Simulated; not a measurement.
# As_O in GaBO₃: formation energy and charge states

As on an O site (As_O) in GaBO₃ (R3̄c), in a supercell of 80 atoms, by PBEsol. Formation energies are given with chemical potentials of the pure elements. For O that is the O-rich limit. Other conditions shift all charge states alike, by an amount that depends on the compounds of As too. The solid line is the lowest formation energy, dotted lines continue each charge state, and the slope is the charge.

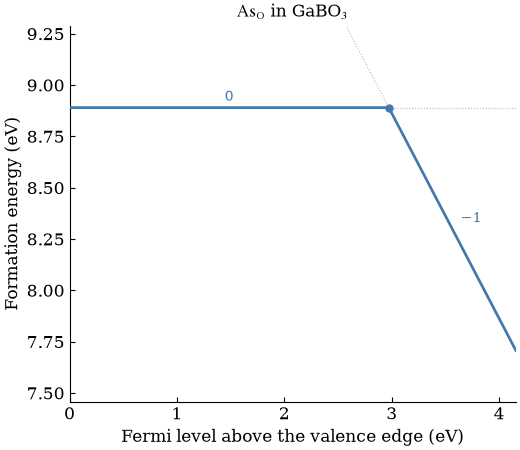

From the valence edge to the conduction edge the lowest charge state goes 0 → −1. The transition level is ε(0/−1) = 2.97 eV above the valence edge.

Charge states from 0 to −1 were run. Charged states carry corrections for the periodic images and the potential's zero, of up to 0.09 eV. The gap of 4.16 eV is that of PBEsol, which is as a rule too small; with a hybrid functional levels can move by an eV or more too. As is taken from the pure element. If one of its compounds is more stable under these conditions, the defect costs more, by the same amount in every charge state. Whether GaBO₃ takes this structure at room conditions isn't tested here.

Values given without a source come from calculations.

Wall times in the study that this comes from, which may hold more runs than are used here, all on 4 threads of Arm Neoverse V2, shared host:

| run | level | formula | atoms | charge | k-mesh | cutoff | wall time |
| --- | --- | --- | --- | --- | --- | --- | --- |
| cell relaxation | PBEsol | GaBO3 | 10 | 0 | 7×7×7 | 420 eV | 9.5 s |
| DFPT phonons | PBEsol | GaBO3 | 10 | 0 | 6×6×6 | 420 eV | 3.1 min |
| relaxation of atoms | PBEsol | Ga16B16AsO47 | 80 | -1 | 1×1×1 | 420 eV | 2.4 min |
| relaxation of atoms | PBEsol, spin-polarised | Ga16B16AsO47 | 80 | 0 | 1×1×1 | 420 eV | 3.6 min |
| relaxation of atoms | PBEsol | GaBO3 | 80 | 0 | 1×1×1 | 420 eV | 17 s |
| SCF, from a saved state | PBEsol | Ga16B16AsO47 | 80 | -1 | 1×1×1 | 420 eV | 16 s |
| SCF and fields at the nuclei, from a saved state | PBEsol, spin-polarised | Ga16B16AsO47 | 80 | 0 | 1×1×1 | 420 eV | 37 s |
| SCF | PBEsol | GaBO3 | 80 | 0 | 1×1×1 | 420 eV | 12 s |
| place-levels (post-processing) | PBEsol | Ga16B16AsO47 | 80 | 0 | – | – | 6 s |

Each time is that of one step. Some steps read the files of earlier runs, which need not all be listed here.
